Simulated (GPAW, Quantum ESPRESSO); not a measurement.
# The Ga K edge of GaN

GaN, hexagonal, space group P6₃mc (No. 186); a = 3.180 Å and c = 5.166 Å. Nearest to the absorbing atom are four N at 1.94 Å. The Ga K edge was computed with LDA in GPAW, from dipole transitions into the empty bands. One of the 12 atoms of the repeated cell carries a full core hole. The lines are broadened by a Gaussian of 1.82 eV full width that widens to 3.5 eV at 25 eV.

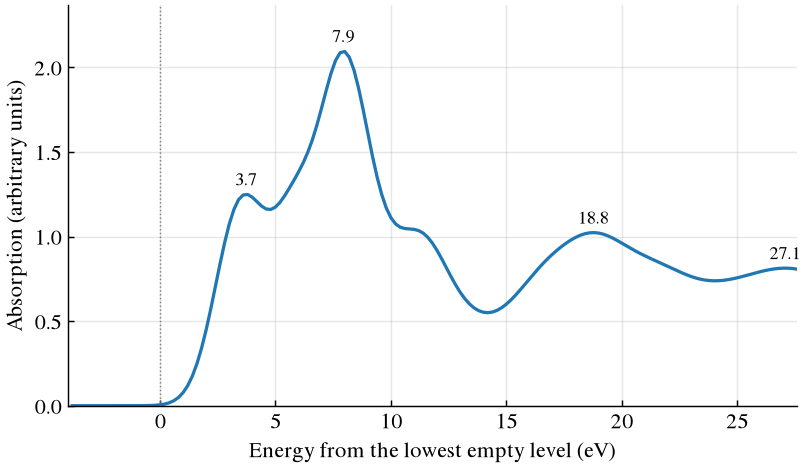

The strongest maximum lies 7.9 eV above the lowest empty level, with others at 3.7 eV, 18.8 eV and 27.1 eV. Half of the greatest height is reached at 3.0 eV. The cell is small for a core hole: its images are 5.5 Å away.

Measured cost of the runs behind these results (LDA, GaN), all on 4 MPI ranks of Arm Neoverse V1, shared host:

| program | run | atoms | k-mesh | cutoff | spectrum's k-mesh | empty bands | core hole | wall time |
| --- | --- | --- | --- | --- | --- | --- | --- | --- |
| Quantum ESPRESSO's pw.x | SCF | 4 | 10×10×5 | 62 Ry | – | – | – | 14 s |
| GPAW | core-level spectrum | 12 | 4×4×4 | 500 eV | 5×5×5 | 84 | FCH | – |

[This study's Quantum ESPRESSO runs used version 7.5.]
